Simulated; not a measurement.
# Charge state 0 of V_Si in SiO2 (P3_221)

How does the lattice of SiO2 (P3_221) respond to V_Si at charge 0, and which states lie at the filling edge? The model is a cell of 72 host atoms with 1 Si taken out.

Program: an electronic-structure code. Level of theory: plane-wave PAW DFT, PBEsol; relaxation and single points of a defect supercell. Results are calculated unless marked as measured.

**1. The starting structure**

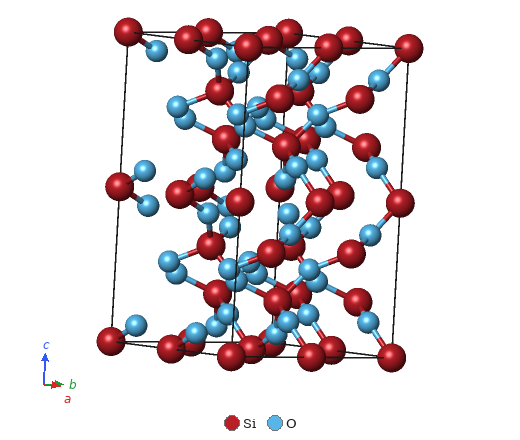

Start, viewed slightly off an axis; silicon red, oxygen blue. Bonds to atoms that aren't drawn are left out. Some periodic images of atoms are drawn too.

The cell holds 71 atoms: 23 Si and 48 O. Cell: a = 9.896 Å, b = 9.896 Å, c = 10.882 Å, α = 90.0°, β = 90.0°, γ = 120.0°. It derives from SiO2 (space group P3_221). Nearest the centre at fractional (0.265, 0.265, 0.500): O5 at 1.62 Å, O16 at 1.62 Å, O7 at 1.62 Å, O14 at 1.62 Å, Si45 at 3.08 Å, Si20 at 3.08 Å, Si10 at 3.08 Å, Si3 at 3.08 Å.

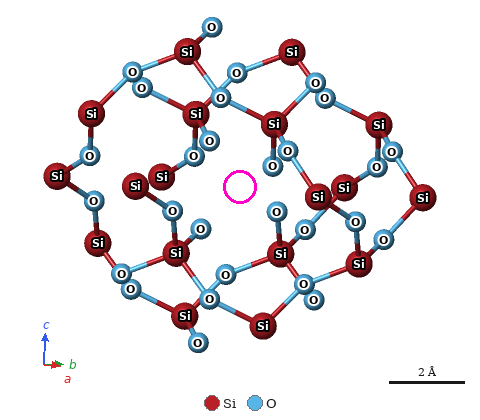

The atoms within 5 Å of the centre. A ring marks the centre wherever it is empty.

The host's dielectric constants go in as inputs: (2.49, 2.49, 2.52) for the electrons alone, (4.63, 4.63, 4.85) with the ions, from a response run on this crystal (DFPT, PBEsol) at that run's own cell.

The cell's shortest repeat is 9.9 Å.

The total moment is held at 2 μB.

**2. Relaxation, PBEsol**

Each atom starts 0.05 Å or so off its site in a random direction: a symmetric start keeps its symmetry, and would miss off-centre moves and Jahn–Teller distortions. Forces are taken at one point at (¼, ¼, ¼). The moment is locked at 2 μB to get this spin state; other moments, where tried, are runs of their own.

File q0_M2.relax/input.yaml:

```yaml
crystal:
  lattice:
    - [9.89647401, 0.0, 0.0]
    - [-4.94823701, 8.5705979, 0.0]
    - [0.0, 0.0, 10.88248217]
  atoms:
    - { symbol: Si, position: [0.0, 0.23513139, 0.16666667] }
    - { symbol: Si, position: [0.26486861, 0.26486861, 0.0] }
    - { symbol: Si, position: [0.23513139, 0.0, 0.33333333] }
    - { symbol: O, position: [0.07267881, 0.36643258, 0.27399048] }
    - { symbol: O, position: [0.29375378, 0.42732119, 0.44065715] }
    - { symbol: O, position: [0.13356742, 0.20624622, 0.10732382] }
    - { symbol: O, position: [0.20624622, 0.13356742, 0.39267618] }
    - { symbol: O, position: [0.42732119, 0.29375378, 0.05934285] }
    - { symbol: O, position: [0.36643258, 0.07267881, 0.22600952] }
    - { symbol: Si, position: [0.0, 0.23513139, 0.66666667] }
    - { symbol: Si, position: [0.23513139, 0.0, 0.83333333] }
    - { symbol: O, position: [0.07267881, 0.36643258, 0.77399048] }
    - { symbol: O, position: [0.29375378, 0.42732119, 0.94065715] }
    - { symbol: O, position: [0.13356742, 0.20624622, 0.60732382] }
    - { symbol: O, position: [0.20624622, 0.13356742, 0.89267618] }
    - { symbol: O, position: [0.42732119, 0.29375378, 0.55934285] }
    - { symbol: O, position: [0.36643258, 0.07267881, 0.72600952] }
    - { symbol: Si, position: [0.0, 0.73513139, 0.16666667] }
    - { symbol: Si, position: [0.26486861, 0.76486861, 0.0] }
    - { symbol: Si, position: [0.23513139, 0.5, 0.33333333] }
    - { symbol: O, position: [0.07267881, 0.86643258, 0.27399048] }
    - { symbol: O, position: [0.29375378, 0.92732119, 0.44065715] }
    - { symbol: O, position: [0.13356742, 0.70624622, 0.10732382] }
    - { symbol: O, position: [0.20624622, 0.63356742, 0.39267618] }
    - { symbol: O, position: [0.42732119, 0.79375378, 0.05934285] }
    - { symbol: O, position: [0.36643258, 0.57267881, 0.22600952] }
    - { symbol: Si, position: [0.0, 0.73513139, 0.66666667] }
    - { symbol: Si, position: [0.26486861, 0.76486861, 0.5] }
    - { symbol: Si, position: [0.23513139, 0.5, 0.83333333] }
    - { symbol: O, position: [0.07267881, 0.86643258, 0.77399048] }
    - { symbol: O, position: [0.29375378, 0.92732119, 0.94065715] }
    - { symbol: O, position: [0.13356742, 0.70624622, 0.60732382] }
    - { symbol: O, position: [0.20624622, 0.63356742, 0.89267618] }
    - { symbol: O, position: [0.42732119, 0.79375378, 0.55934285] }
    - { symbol: O, position: [0.36643258, 0.57267881, 0.72600952] }
    - { symbol: Si, position: [0.5, 0.23513139, 0.16666667] }
    - { symbol: Si, position: [0.76486861, 0.26486861, 0.0] }
    - { symbol: Si, position: [0.73513139, 0.0, 0.33333333] }
    - { symbol: O, position: [0.57267881, 0.36643258, 0.27399048] }
    - { symbol: O, position: [0.79375378, 0.42732119, 0.44065715] }
    - { symbol: O, position: [0.63356742, 0.20624622, 0.10732382] }
    - { symbol: O, position: [0.70624622, 0.13356742, 0.39267618] }
    - { symbol: O, position: [0.92732119, 0.29375378, 0.05934285] }
    - { symbol: O, position: [0.86643258, 0.07267881, 0.22600952] }
    - { symbol: Si, position: [0.5, 0.23513139, 0.66666667] }
    - { symbol: Si, position: [0.76486861, 0.26486861, 0.5] }
    - { symbol: Si, position: [0.73513139, 0.0, 0.83333333] }
    - { symbol: O, position: [0.57267881, 0.36643258, 0.77399048] }
    - { symbol: O, position: [0.79375378, 0.42732119, 0.94065715] }
    - { symbol: O, position: [0.63356742, 0.20624622, 0.60732382] }
    - { symbol: O, position: [0.70624622, 0.13356742, 0.89267618] }
    - { symbol: O, position: [0.92732119, 0.29375378, 0.55934285] }
    - { symbol: O, position: [0.86643258, 0.07267881, 0.72600952] }
    - { symbol: Si, position: [0.5, 0.73513139, 0.16666667] }
    - { symbol: Si, position: [0.76486861, 0.76486861, 0.0] }
    - { symbol: Si, position: [0.73513139, 0.5, 0.33333333] }
    - { symbol: O, position: [0.57267881, 0.86643258, 0.27399048] }
    - { symbol: O, position: [0.79375378, 0.92732119, 0.44065715] }
    - { symbol: O, position: [0.63356742, 0.70624622, 0.10732382] }
    - { symbol: O, position: [0.70624622, 0.63356742, 0.39267618] }
    - { symbol: O, position: [0.92732119, 0.79375378, 0.05934285] }
    - { symbol: O, position: [0.86643258, 0.57267881, 0.22600952] }
    - { symbol: Si, position: [0.5, 0.73513139, 0.66666667] }
    - { symbol: Si, position: [0.76486861, 0.76486861, 0.5] }
    - { symbol: Si, position: [0.73513139, 0.5, 0.83333333] }
    - { symbol: O, position: [0.57267881, 0.86643258, 0.77399048] }
    - { symbol: O, position: [0.79375378, 0.92732119, 0.94065715] }
    - { symbol: O, position: [0.63356742, 0.70624622, 0.60732382] }
    - { symbol: O, position: [0.70624622, 0.63356742, 0.89267618] }
    - { symbol: O, position: [0.92732119, 0.79375378, 0.55934285] }
    - { symbol: O, position: [0.86643258, 0.57267881, 0.72600952] }
  host:
    repeats: [2, 2, 2]
    atoms:
      - { symbol: Si, position: [0.0, 0.47026278, 0.33333333] }
      - { symbol: Si, position: [0.52973722, 0.52973722, 0.0] }
      # ... 7 more atoms of the perfect host
basis:
  ecutwfc: 420
  xc_grid: 2
hamiltonian:
  xc: pbesol
  pseudopotentials: { kind: paw, paw: { folder: soft_1 }, xc_functional: pbe }
kpoints:
  mp_grid: { grid: [1, 1, 1], shift: [0.25, 0.25, 0.25] }
magnetization:
  spin_polarized: true
  initial_magnetization: 2
  spin_locking: { lock_magnetization: hard }
scf:
  occupations: { method: fixed }
  max_iter: 80
output:
  forces: true
  charged_corrections:
    epsilon: [2.49, 2.49, 2.52]
    static_epsilon: [4.63, 4.63, 4.85]
    defect_position: [0.264869, 0.264869, 0.5]
relax:
  f_tol: 0.02
  max_steps: 80
  random_displacement: { amplitude: 0.05, seed: 2458 }
checkpoint:
  write: "../q0_M2.relax.run"
  compress: false
  write_wavefunctions: true
  write_every: 100000
```

The run is started by

```console
$ dft run input.yaml --threads 8 --pin off --max-ram 22609MiB --backend cpu --events-out ev --progress --plain --runs-dir out
```

Numbers of over 12 decimals in the logs are rounded to 6 here.

The log of the run:

```text
[... repeated set-up lines and file paths are left out, and long positions are rounded to six places ...]
Engine: dft, aarch64-unknown-linux-gnu
Pseudopotentials: kind: paw
Pseudopotential: Si, paw, valence charge 4, recommended cutoff 420 eV (normal), soft_1/Si.paw
Pseudopotential: O, paw, valence charge 6, recommended cutoff 420 eV (normal), soft_1/O.paw
Functional definition: PBEsol
  exchange = pbesol_x
  correlation = pbesol_c
Crystal: 71 atoms, lattice volume = 923.038 Å³
Basis set: ecut = 420 eV, 18049 PW (Γ), exchange–correlation on 144×144×150 points (8 copies of the dense FFT grid, shifted against one another)
Bands: 262, of which v1, the nominal top of the filled ones, is band 190 counted from 1 (189 counted from 0)
Symmetry: 1 space group operations
k-points: 1
Non-local potential: Si, projectors of the file, l = 0: 2, l = 1: 2, l = 2: 1
Non-local potential: O, projectors of the file, l = 0: 2, l = 1: 2, l = 2: 1
PAW form: soft (Blöchl's): semilocal exchange-correlation on the pseudo side does not see the compensation charge
PAW frozen core: Si, regenerated for the run's functional, and the local potential with it (the file was generated under x = pbe(κ = 0.804, μ = 0.219515), c = pbe(β = 0.066725))
PAW frozen core: O, regenerated for the run's functional, and the local potential with it (the file was generated under x = pbe(κ = 0.804, μ = 0.219515), c = pbe(β = 0.066725))
PAW one-centre angular grid: Si, 110 points (default); XC on 64 Gauss nodes
PAW one-centre angular grid: O, 110 points (default); XC on 64 Gauss nodes
Initial density: superposition of atomic densities (chi_scale 0.1, normalization cell, long waves kept (reshape's long-wave potential 0.32 eV rms))
Starting moments: Σ|m| = 2 μB on 71 of 71 sites
Initial wavefunctions: pseudopotential atomic-orbital guess
Functional: x = pbesol(κ = 0.804, μ = 0.123457), c = pbesol(β = 0.046)
SCF iter   1: F=—  HF=-41311.712093 eV  |F-HF|=—  |Δ(HF+E_count)|=         —  Δρ=6.75e-2 (↑6.19e-2 ↓6.75e-2)  dr2=1.41e2  dr2_m=1.54e0  M=2.000 μB ∫|m|=2.089 μB  β_m=0.30  ethr=3.10e-3  ⟨swp⟩=5.0  Hψ=1710  notcnv=0  defer=136
preconditioner: auto → Resta (q_TF=auto, 2.353 Å⁻¹)  ε∞=2.8  [insulator: Δε(μ)=0.026 eV  Ē_g=17.650 eV  n_scr=212 (ndim 8)  ℏωp=23.8 eV  f_vac=0.012  ε∞_Penn≈2.8]
spin=Collinear: Resta preconditioning applied to the charge; magnetization (m = ρ↑ − ρ↓) channel mixes plain (no charge-response kernel on spin).
SCF iter   2: F=—  HF=-41287.848081 eV  |F-HF|=—  |Δ(HF+E_count)|=    2.39e1  Δρ=4.99e-2 (↑3.52e-2 ↓4.99e-2)  dr2=7.25e1  dr2_m=1.53e0  M=2.000 μB ∫|m|=2.113 μB  β_m=0.35  ethr=3.10e-3  ⟨swp⟩=3.0  Hψ=933  notcnv=0  defer=139
SCF iter   3: F=—  HF=-41284.788409 eV  |F-HF|=—  |Δ(HF+E_count)|=    3.06e0  Δρ=4.48e-2 (↑3.04e-2 ↓4.48e-2)  dr2=5.90e1  dr2_m=1.32e0  M=2.000 μB ∫|m|=2.114 μB  β_m=0.31  ethr=3.10e-3  ⟨swp⟩=4.0  Hψ=1131  notcnv=0  defer=140
SCF iter   4: F=—  HF=-41281.716977 eV  |F-HF|=—  |Δ(HF+E_count)|=    3.07e0  Δρ=3.95e-2 (↑2.56e-2 ↓3.95e-2)  dr2=4.55e1  dr2_m=1.20e0  M=2.000 μB ∫|m|=2.120 μB  β_m=0.25  ethr=3.10e-3  ⟨swp⟩=3.0  Hψ=802  notcnv=0  defer=139
SCF iter   5: F=—  HF=-41277.681958 eV  |F-HF|=—  |Δ(HF+E_count)|=    4.04e0  Δρ=2.31e-2 (↑1.54e-2 ↓2.31e-2)  dr2=1.00e1  dr2_m=6.53e-1  M=2.000 μB ∫|m|=2.300 μB  β_m=0.43  ethr=3.10e-3  ⟨swp⟩=3.0  Hψ=838  notcnv=0  defer=139
SCF iter   6: F=—  HF=-41280.667025 eV  |F-HF|=—  |Δ(HF+E_count)|=    2.99e0  Δρ=3.73e-2 (↑2.40e-2 ↓3.73e-2)  dr2=5.02e1  dr2_m=8.96e-1  M=2.000 μB ∫|m|=2.145 μB  β_m=0.32  ethr=2.63e-3  ⟨swp⟩=4.0  Hψ=783  notcnv=0  defer=139  recentre
SCF iter   7: F=—  HF=-41277.619936 eV  |F-HF|=—  |Δ(HF+E_count)|=    3.05e0  Δρ=2.33e-2 (↑1.81e-2 ↓2.33e-2)  dr2=1.48e1  dr2_m=1.20e0  M=2.000 μB ∫|m|=3.052 μB  β_m=0.26  ethr=2.63e-3  ⟨swp⟩=3.0  Hψ=842  notcnv=0  defer=139
SCF iter   8: F=—  HF=-41277.485585 eV  |F-HF|=—  |Δ(HF+E_count)|=   1.34e-1  Δρ=1.82e-2 (↑1.24e-2 ↓1.82e-2)  dr2=1.21e1  dr2_m=2.78e-1  M=2.000 μB ∫|m|=2.345 μB  β_m=0.26  ethr=2.63e-3  ⟨swp⟩=2.0  Hψ=469  notcnv=0  defer=139
SCF iter   9: F=—  HF=-41277.368221 eV  |F-HF|=—  |Δ(HF+E_count)|=   1.17e-1  Δρ=1.42e-2 (↑1.19e-2 ↓1.42e-2)  dr2=7.52e0  dr2_m=2.57e-1  M=2.000 μB ∫|m|=2.653 μB  β_m=0.31  ethr=2.63e-3  ⟨swp⟩=2.0  Hψ=392  notcnv=0  defer=135
SCF iter  10: F=—  HF=-41277.358688 eV  |F-HF|=—  |Δ(HF+E_count)|=   9.53e-3  Δρ=9.28e-3 (↑9.28e-3 ↓9.17e-3)  dr2=2.99e0  dr2_m=2.38e-1  M=2.000 μB ∫|m|=3.038 μB  β_m=0.30  ethr=1.98e-3  ⟨swp⟩=2.0  Hψ=469  notcnv=0  defer=135
SCF iter  11: F=—  HF=-41277.319605 eV  |F-HF|=—  |Δ(HF+E_count)|=   3.91e-2  Δρ=8.05e-3 (↑8.05e-3 ↓5.14e-3)  dr2=1.35e0  dr2_m=1.56e-1  M=2.000 μB ∫|m|=3.080 μB  β_m=0.39  ethr=7.86e-4  ⟨swp⟩=1.0  Hψ=463  notcnv=0  defer=135
SCF iter  12: F=—  HF=-41277.359336 eV  |F-HF|=—  |Δ(HF+E_count)|=   3.97e-2  Δρ=5.90e-3 (↑5.90e-3 ↓5.40e-3)  dr2=3.90e-1  dr2_m=1.78e-1  M=2.000 μB ∫|m|=3.256 μB  β_m=0.37  ethr=3.56e-4  ⟨swp⟩=2.0  Hψ=535  notcnv=0  defer=135
SCF iter  13: F=—  HF=-41277.469429 eV  |F-HF|=—  |Δ(HF+E_count)|=   1.10e-1  Δρ=1.04e-2 (↑6.49e-3 ↓1.04e-2)  dr2=1.60e0  dr2_m=3.66e-1  M=2.000 μB ∫|m|=3.440 μB  β_m=0.68  ethr=1.03e-4  ⟨swp⟩=3.0  Hψ=763  notcnv=0  defer=140  recentre
[...]
relax step   4: F+E_penalty+E_count = -41280.90142312 eV  Δ(F+E_penalty+E_count) = -1.445e-1 eV  max|allowed force component| = 3.535e-1 eV/Å  Δτ_max = 0.1080 Å  (10 SCF iters, dr2 threshold 3.28e-5 eV, accepted)
relax step   5: F+E_penalty+E_count = -41281.00419623 eV  Δ(F+E_penalty+E_count) = -1.028e-1 eV  max|allowed force component| = 2.310e-1 eV/Å  Δτ_max = 0.1673 Å  (11 SCF iters, dr2 threshold 8.07e-6 eV, accepted)
relax step   6: F+E_penalty+E_count = -41281.05621713 eV  Δ(F+E_penalty+E_count) = -5.202e-2 eV  max|allowed force component| = 1.771e-1 eV/Å  Δτ_max = 0.2000 Å  (10 SCF iters, dr2 threshold 1.31e-5 eV, accepted)
relax step   7: F+E_penalty+E_count = -41281.05124781 eV  Δ(F+E_penalty+E_count) = +4.969e-3 eV  max|allowed force component| = 2.410e-1 eV/Å  Δτ_max = 0.2000 Å  (9 SCF iters, dr2 threshold 1.34e-5 eV, rejected (line search))
relax step   8: F+E_penalty+E_count = -41281.07965804 eV  Δ(F+E_penalty+E_count) = -2.344e-2 eV  max|allowed force component| = 8.996e-2 eV/Å  Δτ_max = 0.1000 Å  (13 SCF iters, accepted)
relax step   9: F+E_penalty+E_count = -41281.08235680 eV  Δ(F+E_penalty+E_count) = -2.699e-3 eV  max|allowed force component| = 1.258e-1 eV/Å  Δτ_max = 0.1000 Å  (10 SCF iters, dr2 threshold 2.09e-6 eV, accepted)
relax step  10: F+E_penalty+E_count = -41281.08831976 eV  Δ(F+E_penalty+E_count) = -5.963e-3 eV  max|allowed force component| = 2.623e-2 eV/Å  Δτ_max = 0.0489 Å  (9 SCF iters, dr2 threshold 4.08e-6 eV, accepted)
relax step  11: F+E_penalty+E_count = -41281.07705804 eV  Δ(F+E_penalty+E_count) = +1.126e-2 eV  max|allowed force component| = 3.594e-1 eV/Å  Δτ_max = 0.0951 Å  (14 SCF iters, rejected (line search))
relax step  12: F+E_penalty+E_count = -41281.08873659 eV  Δ(F+E_penalty+E_count) = -4.168e-4 eV  max|allowed force component| = 2.057e-2 eV/Å  Δτ_max = 0.0148 Å  (13 SCF iters, accepted)
[...]
relax step  13: F+E_penalty+E_count = -41281.08901315 eV  Δ(F+E_penalty+E_count) = -2.766e-4 eV  max|allowed force component| = 6.082e-3 eV/Å  Δτ_max = 0.0068 Å  (8 SCF iters, accepted)
NSCF: frozen V_eff on 1 k-points
the band table was solved once a step of the walk had ended and its energy, with any forces and stress, was formed, with the checks that follow a solve (2838 applications of the Hamiltonian). They found nothing against the state; [...]
SCF converged after 8 iterations
Stability checked in part: among states of this total moment the steps that led to this state did not find it unstable. No probe was made; neither looks for a lower state of another moment (fixed_total_moment; see scf.lower_state_search)
Magnetization: 2.0000 μB (191.0000 up, 189.0000 down)
Absolute magnetization: 4.1135 μB (∫|ρ↑−ρ↓|, with the PAW one-centre terms)
Spin contamination: 1.0049 ħ² per cell (⟨S²⟩ above its minimum at these occupations)
Per-site moments (μB) at R_I (Å): [(0.000106089, 0.667639), (-8.263227041873007e-6, 0.666148), (-0.000850853, 0.667461), [... 68 left out ...]
Free energy (F): -41281.089013 eV
Harris-Foulkes:  -41281.089013 eV  (|F-HF|=2.78e-8)
Internal energy: -41281.089013 eV  (E = F + TS)
E sigma→0 (E₀):  -41281.089013 eV
Fermi energy:    2.430910 (↑ 2.430910, ↓ 2.243074) eV
--- Per-component energies (eV) ---
  E_band       = -1789.719003
  E_kinetic    = 9214.708990
  E_local      = -23437.221940  (includes V_loc(G=0)·N_el)
  E_nonlocal   = 3038.219411
  E_hartree    = 8519.339362
  E_xc         = -4692.972732
  E_vxc        = -5470.860820  (∫ρ·V_xc dr)
  E_paw        = -19028.583430  (= ΣΔE_a)
  E_vpaw       = -2173.281301  (= ΣTr[D̂ρ^β])
  E_aug_tail   = 0.039691  (compensation charges beyond the density's cutoff)
  E_ewald      = -14897.038081
  E_core_change = 2.419716  (= ΣΔE_core)
  E_smearing   = -0.000000  (= −TS)
  E_closure    = 0.000000  (closes the sum)
  Σ components = -41281.089013   (vs F -41281.089013, Δ=0.00e0)
--- Forces (eV/Å), atoms counted from 1 ---
  atom   1  Si     0.00095990    -0.00104416    -0.00001754
  atom   2  Si     0.00035309    -0.00028695    -0.00150727
  atom   3  Si     0.00456955     0.00106179     0.00546790
  atom   4  O     -0.00163274     0.00089626    -0.00018855
  atom   5  O      0.00114880    -0.00001637     0.00072360
  [... 1 atom left out ...]
  atom   7  O      0.00395137    -0.00442022    -0.00017978
  [... 2 atoms left out ...]
  atom  10  Si    -0.00310897    -0.00207531     0.00486697
  [... 3 atoms left out ...]
  atom  14  O      0.00005345     0.00106836    -0.00114650
  [... 1 atom left out ...]
  atom  16  O     -0.00345791     0.00167965    -0.00354111
  atom  17  O      0.00026865    -0.00055976    -0.00077841
  [... 2 atoms left out ...]
  atom  20  Si     0.00003521    -0.00044360    -0.00282456
  [... 24 atoms left out ...]
  atom  45  Si     0.00107307    -0.00019807     0.00205086
  [... 26 atoms left out ...]
  max |Σ_I F_I| component: 5.19e-5 eV/Å
--- Band table (eV) ---
  k-point 0 ↑: bands = ["-17.0807", "-16.9463", "-16.9146", "-16.8613", [... 254 left out ...] "13.6588", "13.7501", "13.8082", "13.8420"]
  k-point 0 ↓: bands = ["-17.0824", "-16.9603", "-16.9113", "-16.8558", [... 254 left out ...] "13.6690", "13.7759", "13.8317", "13.8471"]
--- Relaxed structure (13 steps of the walk, 11 accepted, 0 SCFs on fresh bases) ---
  F+E_penalty+E_count = -41281.08901315 eV   max|allowed force component| = 6.082e-3 eV/Å
  atoms:
    - { symbol: Si, position: [-0.001860, 0.237270, 0.164900] }
    - { symbol: Si, position: [0.262775, 0.259142, 0.000304] }
    - { symbol: Si, position: [0.238160, 0.013024, 0.345810] }
    - { symbol: O, position: [0.072393, 0.367728, 0.272713] }
    - { symbol: O, position: [0.272728, 0.461743, 0.468938] }
    [... 1 atom left out ...]
    - { symbol: O, position: [0.222847, 0.159105, 0.408490] }
    [... 2 atoms left out ...]
    - { symbol: Si, position: [0.008737, 0.225797, 0.656526] }
    [... 3 atoms left out ...]
    - { symbol: O, position: [0.127384, 0.161168, 0.606090] }
    [... 1 atom left out ...]
    - { symbol: O, position: [0.392255, 0.289067, 0.560381] }
    - { symbol: O, position: [0.363306, 0.067933, 0.723061] }
    [... 2 atoms left out ...]
    - { symbol: Si, position: [0.230646, 0.504327, 0.334235] }
    [... 24 atoms left out ...]
    - { symbol: Si, position: [0.484396, 0.232300, 0.659400] }
    [... 26 atoms left out ...]
```

It took 4 min on 8 threads of Arm Neoverse V2, shared host; peak memory 2.7 GiB.

(Part 1 of 2 ends here.)

[Logs are printed without paths, hosts, clocks, repeated set-up lines and the standing remarks that a program may print on its own settings, such as how far it seeks lower states.]

[Hosts, paths, dates, database ids (printed as entryN), source tags and the programs' standing remarks are cut or masked in the printed files.]

[A defect's name tells the site on which it was built; relaxed atoms can leave that site.]

[For some hosts the program warned that the k-mesh of the response run may be too coarse for force constants and the static dielectric constant; such warnings are not shown here.]
